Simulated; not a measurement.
## Run report: Sb2Se3, geometry relaxation (part 1 of 3)

System: Sb2Se3 (slab, 30 atoms in the cell).
Method: DFT PBE+D3(BJ), scalar-relativistic, plane waves, PAW, no spin polarisation.

The structure derives from an entry of the Crystallography Open Database.

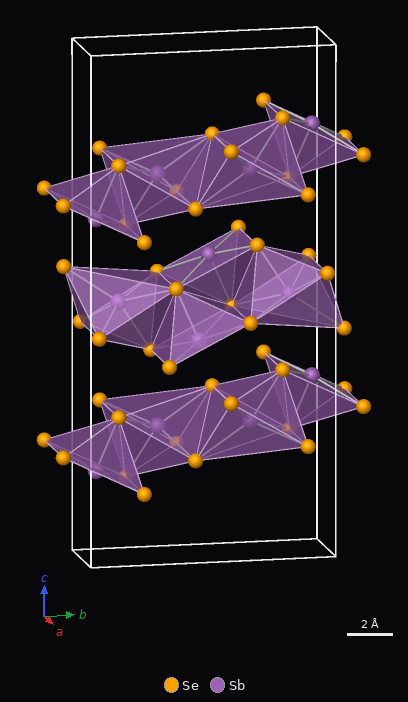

The input geometry (polyhedral view of the cell of the calculation, with the vacuum cut short, seen slightly off an axis; polyhedra are completed across the faces of the cell). An atom can appear more than once, as a periodic image.

### Summary

- outcome: converged
- electrons treated: 468
- free energy: −176275.1198 eV
- work function, top face: 4.62 eV
- work function, bottom face: 4.63 eV
- Fermi energy: 3.061 eV
- gap on the k-point mesh: 0.85 eV
- final volume: 1437.00 Å³
- work function (upper face): 4.62 eV
- largest force (length of the vector) at the end: 0.012 eV/Å
- hardware: 4 threads of Arm Neoverse V2, 24 GiB of memory available, shared host
- wall time: 18 min (CPU time 69 min)
- peak memory: 7.3 GiB

### Notes

Warnings of the run: the exchange-correlation potential is rough where the density is thin.

### The input
```yaml
crystal:
  lattice:
    - [3.9892801141, 0.0, 0.0]
    - [0.0, 11.3614759162, 0.0]
    - [0.0, 0.0, 31.7050830112]
  atoms:
    - { symbol: Se, position: [0.25, 0.1984404276, 0.2365551289] }
    - { symbol: Sb, position: [0.75, 0.0398018064, 0.2603739085] }
    - { symbol: Se, position: [0.75, 0.4466842325, 0.2686834204] }
    - { symbol: Se, position: [0.25, 0.867479945, 0.2955245047] }
    - { symbol: Sb, position: [0.25, 0.3292725871, 0.3088370578] }
    - { symbol: Sb, position: [0.75, 0.6707274129, 0.3233011627] }
    - { symbol: Se, position: [0.75, 0.132520055, 0.3366137158] }
    - { symbol: Se, position: [0.25, 0.5533157675, 0.3634548] }
    - { symbol: Sb, position: [0.25, 0.9601981936, 0.371764312] }
    - { symbol: Se, position: [0.75, 0.8015595724, 0.3955830915] }
    - { symbol: Se, position: [0.25, 0.3015595724, 0.4204860187] }
    - { symbol: Sb, position: [0.75, 0.4601981936, 0.4443047983] }
    - { symbol: Se, position: [0.75, 0.0533157675, 0.4526143102] }
    - { symbol: Se, position: [0.25, 0.632520055, 0.4794553945] }
    - { symbol: Sb, position: [0.25, 0.1707274129, 0.4927679475] }
    - { symbol: Sb, position: [0.75, 0.8292725871, 0.5072320525] }
    - { symbol: Se, position: [0.75, 0.367479945, 0.5205446055] }
    - { symbol: Se, position: [0.25, 0.9466842325, 0.5473856898] }
    - { symbol: Sb, position: [0.25, 0.5398018064, 0.5556952017] }
    - { symbol: Se, position: [0.75, 0.6984404276, 0.5795139813] }
    - { symbol: Se, position: [0.25, 0.1984404276, 0.6044169085] }
    - { symbol: Sb, position: [0.75, 0.0398018064, 0.628235688] }
    - { symbol: Se, position: [0.75, 0.4466842325, 0.6365452] }
    - { symbol: Se, position: [0.25, 0.867479945, 0.6633862842] }
    - { symbol: Sb, position: [0.25, 0.3292725871, 0.6766988373] }
    - { symbol: Sb, position: [0.75, 0.6707274129, 0.6911629422] }
    - { symbol: Se, position: [0.75, 0.132520055, 0.7044754953] }
    - { symbol: Se, position: [0.25, 0.5533157675, 0.7313165796] }
    - { symbol: Sb, position: [0.25, 0.9601981936, 0.7396260915] }
    - { symbol: Se, position: [0.75, 0.8015595724, 0.7634448711] }
basis:
  ecutwfc: 420
kpoints:
  mp_grid: { grid: [7, 3, 1] }
hamiltonian:
  xc: pbe
  dispersion: d3bj
scf:
  occupations: { method: gaussian, width: 0.05 }
output:
  forces: true
  eigenvalues: true
  write_density: true
  write_potential: true
  elf: true
  volumetric_format: npy
relax:
  adjacent_minimum: "off"
  f_tol: 0.02
  max_steps: 60
efield:
  axis: 3
  dipole_correction: true
```

Launch command:
```bash
dft run input.yaml --threads 4 --pin off --max-ram 10240MiB --backend cpu --events-out ev --progress --plain --runs-dir out
```

### The program's output
```
Engine: dft, aarch64-unknown-linux-gnu
Pseudopotentials: kind: paw
Pseudopotential: Se, paw, valence charge 16, recommended cutoff 420 eV (normal), Se.paw
Pseudopotential: Sb, paw, valence charge 15, recommended cutoff 420 eV (normal), Sb.paw
Functional definition: PBE
  parameter kappa = 0.804
  parameter beta = 0.06672455060314922
  exchange = pbe_x(kappa = kappa, mu = beta*pi^2/3)
  correlation = pbe_c(beta = beta)
Crystal: 30 atoms, lattice volume = 1437.005 Å³
Basis set: ecut = 420 eV, 28153 PW (Γ), exchange–correlation on 54×160×432 points (8 copies of the dense FFT grid, shifted against one another)
Bands: 281, of which v1, the nominal top of the filled ones, is band 234 counted from 1 (233 counted from 0)
Symmetry: 2 space group operations
k-points: 8 of 21 (time reversal used)
Non-local potential: Se, projectors of the file, l = 0: 2, l = 1: 2, l = 2: 3, l = 3: 1
Non-local potential: Sb, projectors of the file, l = 0: 2, l = 1: 2, l = 2: 2, l = 3: 2
PAW form: soft (Blöchl's): semilocal exchange-correlation on the pseudo side does not see the compensation charge
PAW one-centre angular grid: Se, 590 points (default); XC on 64 Gauss nodes
PAW one-centre angular grid: Sb, 590 points (default); XC on 64 Gauss nodes
Initial density: superposition of atomic densities (neutral atoms: chi_scale 0, normalization atom), corrected by the library's trained network
Initial wavefunctions: pseudopotential atomic-orbital guess
Functional: x = pbe(κ = 0.804, μ = 0.2195149727645171), c = pbe(β = 0.06672455060314922)
SCF iter   1: F=—  HF=-176274.980332 eV  |F-HF|=—  |Δ(HF+E_count)|=         —  Δρ=1.31e-3  dr2=1.40e-1  ethr=1.77e-3  p=0.000 e·Å  D=1.52e-13 V/Å  ΔV_dip=-0.00 eV  dr2_dipole=7.87e-8  V_vac-E_F(+/−)=4.61/4.61 eV  ⟨swp⟩=6.2  Hψ=8469  notcnv=0  defer=100
efield: sawtooth ramp at fractional position 0.9500 (placed from the atoms, in the widest stretch of the axis that holds none; the zero of the levels goes with the place), width 0.1000; the density the first Hamiltonian is built on has a dipole p = 0.000 e·Å; the dipole correction subtracts the counter field D = 1.52e-13 V/Å, which shifts the + side's vacuum level by -0.00 eV against the − side's; the planar-averaged density in the ramp window peaks in size at 1.8e-5 e/Å³
preconditioner: auto → Resta (q_TF=auto, 2.263 Å⁻¹)  ε∞=3.0  [insulator: Δε(μ)=0.875 eV  Ē_g=9.053 eV  σ=0.050 eV  W_gap=1.00  n_scr=292 (ndim 8)  ℏωp=12.7 eV  f_vac=0.443  D(μ)=0.00/eV (n_scr^D=0)  ε∞_Penn≈3.0  vacuum switching on, ρ_ref=5.9e-3 e/Å³]
SCF iter   2: F=—  HF=-176274.978855 eV  |F-HF|=—  |Δ(HF+E_count)|=   1.48e-3  Δρ=1.15e-3  dr2=2.00e-1  ethr=2.99e-5  p=-0.000 e·Å  D=-2.59e-5 V/Å  ΔV_dip=0.00 eV  dr2_dipole=7.37e-7  V_vac-E_F(+/−)=4.74/4.74 eV  ⟨swp⟩=2.0  Hψ=3190  notcnv=0  defer=303
SCF iter   3: F=—  HF=-176274.967245 eV  |F-HF|=—  |Δ(HF+E_count)|=   1.16e-2  Δρ=5.69e-4  dr2=1.92e-2  ethr=2.99e-5  p=0.000 e·Å  D=1.47e-5 V/Å  ΔV_dip=-0.00 eV  dr2_dipole=2.64e-7  V_vac-E_F(+/−)=4.61/4.61 eV  ⟨swp⟩=2.0  Hψ=2314  notcnv=0  defer=303
SCF iter   4: F=—  HF=-176274.968445 eV  |F-HF|=—  |Δ(HF+E_count)|=   1.20e-3  Δρ=2.47e-4  dr2=1.79e-3  ethr=4.10e-6  p=-0.000 e·Å  D=-2.27e-5 V/Å  ΔV_dip=0.00 eV  dr2_dipole=7.16e-7  V_vac-E_F(+/−)=4.62/4.62 eV  ⟨swp⟩=2.0  Hψ=2239  notcnv=0  defer=303
SCF iter   5: F=—  HF=-176274.969289 eV  |F-HF|=—  |Δ(HF+E_count)|=   8.44e-4  Δρ=1.03e-4  dr2=4.14e-4  ethr=3.82e-7  p=0.001 e·Å  D=6.55e-5 V/Å  ΔV_dip=-0.00 eV  dr2_dipole=5.38e-6  V_vac-E_F(+/−)=4.60/4.60 eV  ⟨swp⟩=2.0  Hψ=2698  notcnv=0  defer=305
SCF iter   6: F=—  HF=-176274.969365 eV  |F-HF|=—  |Δ(HF+E_count)|=   7.58e-5  Δρ=4.63e-5  dr2=8.14e-5  ethr=8.86e-8  p=-0.001 e·Å  D=-1.26e-4 V/Å  ΔV_dip=0.00 eV  dr2_dipole=1.99e-5  V_vac-E_F(+/−)=4.60/4.60 eV  ⟨swp⟩=2.0  Hψ=2390  notcnv=0  defer=305
SCF iter   7: F=—  HF=-176274.969406 eV  |F-HF|=—  |Δ(HF+E_count)|=   4.11e-5  Δρ=3.41e-5  dr2=2.08e-4  ethr=1.74e-8  p=0.003 e·Å  D=3.61e-4 V/Å  ΔV_dip=-0.01 eV  dr2_dipole=1.62e-4  V_vac-E_F(+/−)=4.59/4.60 eV  ⟨swp⟩=2.0  Hψ=2438  notcnv=0  defer=305  recentre
SCF iter   8: F=—  HF=-176274.969389 eV  |F-HF|=—  |Δ(HF+E_count)|=   1.69e-5  Δρ=1.68e-5  dr2=1.28e-5  ethr=1.74e-8  p=-0.001 e·Å  D=-7.52e-5 V/Å  ΔV_dip=0.00 eV  dr2_dipole=6.93e-6  V_vac-E_F(+/−)=4.60/4.59 eV  ⟨swp⟩=2.0  Hψ=2322  notcnv=0  defer=305
SCF iter   9: F=-176274.969396 eV  HF=-176274.969394 eV  |F-HF|=2.54e-6  |Δ(HF+E_count)|=   4.67e-6  Δρ=9.36e-6  dr2=1.40e-6  ethr=2.14e-9  p=0.000 e·Å  D=4.33e-6 V/Å  ΔV_dip=-0.00 eV  dr2_dipole=1.86e-8  V_vac-E_F(+/−)=4.59/4.59 eV  ⟨swp⟩=20.0  Hψ=24184  notcnv=0
SCF 1 converged in 9 iterations: F = -176274.969396 eV  dr2 = 1.40e-6
  greatest PAW one-centre occupation: 1.000 electrons in one spin orbital (limit 2), on the Se atom at site 9 (counted from 0), in its partial waves of l = 2
relax step   1: F+E_penalty+E_count = -176274.96939645 eV  Δ(F+E_penalty+E_count) = +0.000e0 eV  max|allowed force component| = 4.438e-1 eV/Å  Δτ_max = 0.0000 Å  (9 SCF iters, dr2 threshold 1.00e-5 eV, accepted)
Initial density: handed on by an earlier stage of this run
Initial wavefunctions: those handed on with the density
iter 1 solved again at ethr=1.26e-4 eV; its pass at ethr=3.10e-3 eV (dr2=5.88e-1 eV) is discarded
SCF iter   1: F=—  HF=-176275.101827 eV  |F-HF|=—  |Δ(HF+E_count)|=         —  Δρ=3.49e-3  dr2=5.80e-1  ethr=1.26e-4  p=0.000 e·Å  D=4.33e-6 V/Å  ΔV_dip=-0.00 eV  dr2_dipole=5.06e-8  V_vac-E_F(+/−)=4.57/4.57 eV  ⟨swp⟩=1.1  Hψ=7049  notcnv=0  defer=333
efield: sawtooth ramp at fractional position 0.9500 (handed on by an earlier solve), width 0.1000; the density the first Hamiltonian is built on has a dipole p = 0.000 e·Å; the dipole correction subtracts the counter field D = 4.33e-6 V/Å, which shifts the + side's vacuum level by -0.00 eV against the − side's; the planar-averaged density in the ramp window peaks in size at 1.1e-5 e/Å³
preconditioner: auto → Resta (q_TF=auto, 2.263 Å⁻¹)  ε∞=3.0  [insulator: Δε(μ)=0.858 eV  Ē_g=9.058 eV  σ=0.050 eV  W_gap=1.00  n_scr=292 (ndim 8)  ℏωp=12.7 eV  f_vac=0.444  D(μ)=0.00/eV (n_scr^D=0)  ε∞_Penn≈3.0  vacuum switching on, ρ_ref=6.0e-3 e/Å³]
SCF iter   2: F=—  HF=-176275.041031 eV  |F-HF|=—  |Δ(HF+E_count)|=   6.08e-2  Δρ=2.45e-3  dr2=2.91e-1  ethr=1.24e-4  p=-0.000 e·Å  D=-1.63e-5 V/Å  ΔV_dip=0.00 eV  dr2_dipole=2.21e-7  V_vac-E_F(+/−)=4.48/4.48 eV  ⟨swp⟩=3.5  Hψ=2482  notcnv=0  defer=333
SCF iter   3: F=—  HF=-176275.022517 eV  |F-HF|=—  |Δ(HF+E_count)|=   1.85e-2  Δρ=1.47e-3  dr2=8.61e-2  ethr=6.21e-5  p=0.000 e·Å  D=1.14e-5 V/Å  ΔV_dip=-0.00 eV  dr2_dipole=2.29e-7  V_vac-E_F(+/−)=4.62/4.62 eV  ⟨swp⟩=2.0  Hψ=2386  notcnv=0  defer=334
SCF iter   4: F=—  HF=-176275.020504 eV  |F-HF|=—  |Δ(HF+E_count)|=   2.01e-3  Δρ=7.79e-4  dr2=3.45e-2  ethr=1.84e-5  p=-0.000 e·Å  D=-2.02e-5 V/Å  ΔV_dip=0.00 eV  dr2_dipole=4.01e-7  V_vac-E_F(+/−)=4.56/4.56 eV  ⟨swp⟩=1.5  Hψ=2462  notcnv=0  defer=334
SCF iter   5: F=—  HF=-176275.018161 eV  |F-HF|=—  |Δ(HF+E_count)|=   2.34e-3  Δρ=3.11e-4  dr2=1.86e-3  ethr=7.38e-6  p=0.000 e·Å  D=1.14e-5 V/Å  ΔV_dip=-0.00 eV  dr2_dipole=2.39e-7  V_vac-E_F(+/−)=4.58/4.58 eV  ⟨swp⟩=1.8  Hψ=2338  notcnv=0  defer=334
SCF iter   6: F=—  HF=-176275.018544 eV  |F-HF|=—  |Δ(HF+E_count)|=   3.83e-4  Δρ=1.05e-4  dr2=2.21e-4  ethr=3.97e-7  p=-0.000 e·Å  D=-4.99e-5 V/Å  ΔV_dip=0.00 eV  dr2_dipole=2.83e-6  V_vac-E_F(+/−)=4.59/4.59 eV  ⟨swp⟩=2.0  Hψ=2516  notcnv=0  defer=335
SCF iter   7: F=—  HF=-176275.018625 eV  |F-HF|=—  |Δ(HF+E_count)|=   8.14e-5  Δρ=4.30e-5  dr2=5.13e-5  ethr=4.72e-8  p=0.001 e·Å  D=1.14e-4 V/Å  ΔV_dip=-0.00 eV  dr2_dipole=1.72e-5  V_vac-E_F(+/−)=4.59/4.59 eV  ⟨swp⟩=2.0  Hψ=2533  notcnv=0  defer=335
SCF iter   8: F=—  HF=-176275.018647 eV  |F-HF|=—  |Δ(HF+E_count)|=   2.11e-5  Δρ=2.52e-5  dr2=8.42e-5  ethr=2.63e-9  p=-0.002 e·Å  D=-2.33e-4 V/Å  ΔV_dip=0.01 eV  dr2_dipole=6.61e-5  V_vac-E_F(+/−)=4.59/4.59 eV  ⟨swp⟩=19.1  Hψ=23168  notcnv=0
SCF iter   9: F=-176275.018641 eV  HF=-176275.018642 eV  |F-HF|=5.23e-7  |Δ(HF+E_count)|=   4.98e-6  Δρ=1.18e-5  dr2=4.18e-6  ethr=2.63e-9  p=-0.000 e·Å  D=-2.64e-5 V/Å  ΔV_dip=0.00 eV  dr2_dipole=7.07e-7  V_vac-E_F(+/−)=4.59/4.59 eV  ⟨swp⟩=11.2  Hψ=16784  notcnv=0
SCF 2 converged in 9 iterations: F = -176275.018641 eV  dr2 = 4.18e-6
[... from here on the iterations of each SCF are left out, up to the last one ...]
relax step   2: F+E_penalty+E_count = -176275.01864106 eV  Δ(F+E_penalty+E_count) = -4.924e-2 eV  max|allowed force component| = 4.988e-1 eV/Å  Δτ_max = 0.1922 Å  (9 SCF iters, dr2 threshold 1.23e-5 eV, accepted)
efield: sawtooth ramp at fractional position 0.9500 (handed on by an earlier solve), width 0.1000; the density the first Hamiltonian is built on has a dipole p = -0.000 e·Å; the dipole correction subtracts the counter field D = -2.64e-5 V/Å, which shifts the + side's vacuum level by +0.00 eV against the − side's; the planar-averaged density in the ramp window peaks in size at 5.5e-6 e/Å³
preconditioner: auto → Resta (q_TF=auto, 2.263 Å⁻¹)  ε∞=3.0  [insulator: Δε(μ)=0.826 eV  Ē_g=9.063 eV  σ=0.050 eV  W_gap=1.00  n_scr=292 (ndim 8)  ℏωp=12.7 eV  f_vac=0.442  D(μ)=0.00/eV (n_scr^D=0)  ε∞_Penn≈3.0  vacuum switching on, ρ_ref=6.0e-3 e/Å³]
SCF 3 converged in 8 iterations: F = -176275.093157 eV  dr2 = 8.66e-6
relax step   3: F+E_penalty+E_count = -176275.09315696 eV  Δ(F+E_penalty+E_count) = -7.452e-2 eV  max|allowed force component| = 1.428e-1 eV/Å  Δτ_max = 0.0882 Å  (8 SCF iters, dr2 threshold 1.55e-5 eV, accepted)
efield: sawtooth ramp at fractional position 0.9500 (handed on by an earlier solve), width 0.1000; the density the first Hamiltonian is built on has a dipole p = -0.000 e·Å; the dipole correction subtracts the counter field D = -5.30e-5 V/Å, which shifts the + side's vacuum level by +0.00 eV against the − side's; the planar-averaged density in the ramp window peaks in size at 3.3e-6 e/Å³
preconditioner: auto → Resta (q_TF=auto, 2.263 Å⁻¹)  ε∞=3.0  [insulator: Δε(μ)=0.852 eV  Ē_g=9.060 eV  σ=0.050 eV  W_gap=1.00  n_scr=292 (ndim 8)  ℏωp=12.7 eV  f_vac=0.441  D(μ)=0.00/eV (n_scr^D=0)  ε∞_Penn≈3.0  vacuum switching on, ρ_ref=6.0e-3 e/Å³]
SCF 4 converged in 9 iterations: F = -176275.114186 eV  dr2 = 3.53e-7
relax step   4: F+E_penalty+E_count = -176275.11418632 eV  Δ(F+E_penalty+E_count) = -2.103e-2 eV  max|allowed force component| = 6.442e-2 eV/Å  Δτ_max = 0.0973 Å  (9 SCF iters, dr2 threshold 1.67e-6 eV, accepted)
efield: sawtooth ramp at fractional position 0.9500 (handed on by an earlier solve), width 0.1000; the density the first Hamiltonian is built on has a dipole p = 0.000 e·Å; the dipole correction subtracts the counter field D = 4.68e-5 V/Å, which shifts the + side's vacuum level by -0.00 eV against the − side's; the planar-averaged density in the ramp window peaks in size at 3.5e-6 e/Å³
preconditioner: auto → Resta (q_TF=auto, 2.263 Å⁻¹)  ε∞=3.0  [insulator: Δε(μ)=0.849 eV  Ē_g=9.059 eV  σ=0.050 eV  W_gap=1.00  n_scr=292 (ndim 8)  ℏωp=12.7 eV  f_vac=0.441  D(μ)=0.00/eV (n_scr^D=0)  ε∞_Penn≈3.0  vacuum switching on, ρ_ref=6.0e-3 e/Å³]
SCF 5 converged in 10 iterations: F = -176275.118930 eV  dr2 = 7.19e-8
  greatest PAW one-centre occupation: 1.000 electrons in one spin orbital (limit 2), on the Se atom at site 23 (counted from 0), in its partial waves of l = 2
relax step   5: F+E_penalty+E_count = -176275.11892971 eV  Δ(F+E_penalty+E_count) = -4.743e-3 eV  max|allowed force component| = 2.891e-2 eV/Å  Δτ_max = 0.0307 Å  (10 SCF iters, accepted)
SCF iter   1: F=—  HF=-176275.119816 eV  |F-HF|=—  |Δ(HF+E_count)|=         —  Δρ=2.43e-4  dr2=2.05e-3  ethr=5.19e-6  p=-0.000 e·Å  D=-5.74e-5 V/Å  ΔV_dip=0.00 eV  dr2_dipole=1.81e-5  V_vac-E_F(+/−)=4.63/4.63 eV  ⟨swp⟩=2.0  Hψ=3371  notcnv=0  defer=333
efield: sawtooth ramp at fractional position 0.9500 (handed on by an earlier solve), width 0.1000; the density the first Hamiltonian is built on has a dipole p = -0.000 e·Å; the dipole correction subtracts the counter field D = -5.74e-5 V/Å, which shifts the + side's vacuum level by +0.00 eV against the − side's; the planar-averaged density in the ramp window peaks in size at 3.4e-6 e/Å³
preconditioner: auto → Resta (q_TF=auto, 2.263 Å⁻¹)  ε∞=3.0  [insulator: Δε(μ)=0.846 eV  Ē_g=9.055 eV  σ=0.050 eV  W_gap=1.00  n_scr=292 (ndim 8)  ℏωp=12.7 eV  f_vac=0.441  D(μ)=0.00/eV (n_scr^D=0)  ε∞_Penn≈3.0  vacuum switching on, ρ_ref=5.9e-3 e/Å³]
SCF iter   2: F=—  HF=-176275.119560 eV  |F-HF|=—  |Δ(HF+E_count)|=   2.56e-4  Δρ=1.51e-4  dr2=5.42e-4  ethr=4.38e-7  p=0.003 e·Å  D=3.56e-4 V/Å  ΔV_dip=-0.01 eV  dr2_dipole=8.36e-5  V_vac-E_F(+/−)=4.62/4.63 eV  ⟨swp⟩=2.0  Hψ=2888  notcnv=0  defer=333
SCF iter   3: F=—  HF=-176275.119559 eV  |F-HF|=—  |Δ(HF+E_count)|=   1.23e-6  Δρ=8.70e-5  dr2=3.95e-4  ethr=1.16e-7  p=-0.003 e·Å  D=-3.82e-4 V/Å  ΔV_dip=0.01 eV  dr2_dipole=2.47e-4  V_vac-E_F(+/−)=4.63/4.62 eV  ⟨swp⟩=2.0  Hψ=2338  notcnv=0  defer=333
SCF iter   4: F=—  HF=-176275.119561 eV  |F-HF|=—  |Δ(HF+E_count)|=   2.35e-6  Δρ=5.61e-5  dr2=3.23e-4  ethr=8.44e-8  p=0.004 e·Å  D=5.35e-4 V/Å  ΔV_dip=-0.02 eV  dr2_dipole=2.46e-4  V_vac-E_F(+/−)=4.62/4.63 eV  ⟨swp⟩=2.0  Hψ=2322  notcnv=0  defer=333
SCF iter   5: F=—  HF=-176275.119524 eV  |F-HF|=—  |Δ(HF+E_count)|=   3.73e-5  Δρ=2.62e-5  dr2=3.55e-5  ethr=6.90e-8  p=0.002 e·Å  D=2.16e-4 V/Å  ΔV_dip=-0.01 eV  dr2_dipole=2.04e-5  V_vac-E_F(+/−)=4.62/4.63 eV  ⟨swp⟩=2.0  Hψ=2131  notcnv=0  defer=333
SCF iter   6: F=—  HF=-176275.119756 eV  |F-HF|=—  |Δ(HF+E_count)|=   2.33e-4  Δρ=9.43e-6  dr2=5.76e-6  ethr=7.58e-9  p=0.001 e·Å  D=1.05e-4 V/Å  ΔV_dip=-0.00 eV  dr2_dipole=9.35e-7  V_vac-E_F(+/−)=4.62/4.63 eV  ⟨swp⟩=2.0  Hψ=2256  notcnv=0  defer=333
SCF iter   7: F=—  HF=-176275.119756 eV  |F-HF|=—  |Δ(HF+E_count)|=   1.49e-7  Δρ=5.02e-6  dr2=4.28e-7  ethr=1.23e-9  p=0.001 e·Å  D=8.11e-5 V/Å  ΔV_dip=-0.00 eV  dr2_dipole=3.44e-9  V_vac-E_F(+/−)=4.62/4.63 eV  ⟨swp⟩=2.0  Hψ=2323  notcnv=0  defer=333
SCF iter   8: F=—  HF=-176275.119757 eV  |F-HF|=—  |Δ(HF+E_count)|=   2.18e-7  Δρ=2.48e-6  dr2=1.81e-7  ethr=9.15e-11  p=0.001 e·Å  D=8.26e-5 V/Å  ΔV_dip=-0.00 eV  dr2_dipole=6.31e-9  V_vac-E_F(+/−)=4.62/4.63 eV  ⟨swp⟩=2.0  Hψ=2439  notcnv=0  defer=333
SCF iter   9: F=-176275.119757 eV  HF=-176275.119757 eV  |F-HF|=1.77e-8  |Δ(HF+E_count)|=   5.97e-8  Δρ=1.00e-6  dr2=4.90e-8  ethr=2.14e-11  p=0.001 e·Å  D=7.72e-5 V/Å  ΔV_dip=-0.00 eV  dr2_dipole=1.79e-9  V_vac-E_F(+/−)=4.62/4.63 eV  ⟨swp⟩=15.0  Hψ=15402  notcnv=0
SCF 6 converged in 9 iterations: F = -176275.119757 eV  dr2 = 4.90e-8
  greatest PAW one-centre occupation: 1.000 electrons in one spin orbital (limit 2), on the Se atom at site 20 (counted from 0), in its partial waves of l = 2
relax step   6: F+E_penalty+E_count = -176275.11975666 eV  Δ(F+E_penalty+E_count) = -8.269e-4 eV  max|allowed force component| = 1.240e-2 eV/Å  Δτ_max = 0.0118 Å  (9 SCF iters, accepted)
```
